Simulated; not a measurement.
# MgRh(100) seen layer by layer

A slab of MgRh (space group Pm3̄m) with (100) faces that both end in Rh, which leaves the slab with another make-up than the crystal, 9 atomic planes thick (a = 3.099 Å in the plane). Dots are coloured by the share of each state in the outer layers of the two faces and the vacuum beyond; lines join the levels by number. Taken from a PBEsol calculation by the program (a plane-wave cutoff of 420 eV and 12 × 12 × 1 k-points). Zero is the Fermi level.

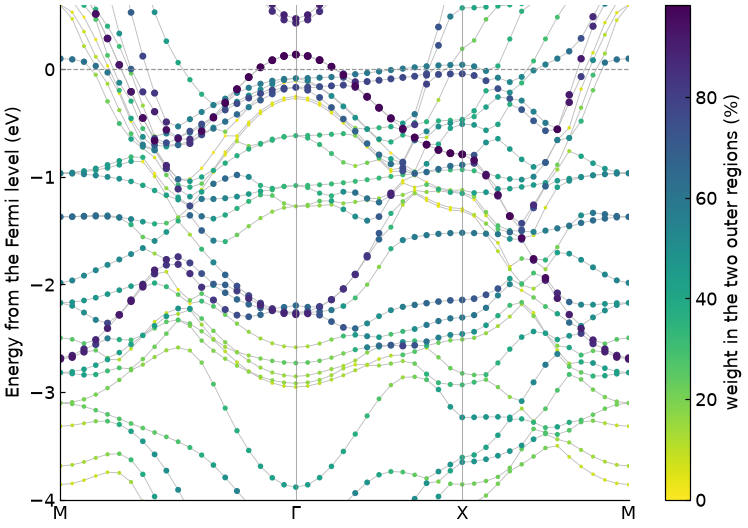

Some levels have almost nothing in the middle of the slab. At the labelled points these stand out:

| point | energy (eV) | weight in the two outer regions (%) | weight in the middle region (%) |
| --- | --- | --- | --- |
| X | −0.79 | 98 | 0 |
| Γ | 0.14 | 98 | 0 |
| M | −2.69 | 93 | 0 |
| Γ | −2.28 | 89 | 0 |

That is how surface states and resonances show up in a slab. For comparison, half of all levels shown have more than 43 % of their weight in the outer regions and more than 18 % in the middle one. In a film of 9 planes other surface states can reach the middle too and so miss this list.

Whether MgRh takes this crystal structure at room conditions isn't tested here. Spin–orbit coupling is left out.

The run (SCF, states at listed k-points and DOS, PBEsol, Mg4Rh5, 9 atoms, k-mesh 12×12×1, cutoff 420 eV) took 21 s on 4 threads of Arm Neoverse V1, shared host.
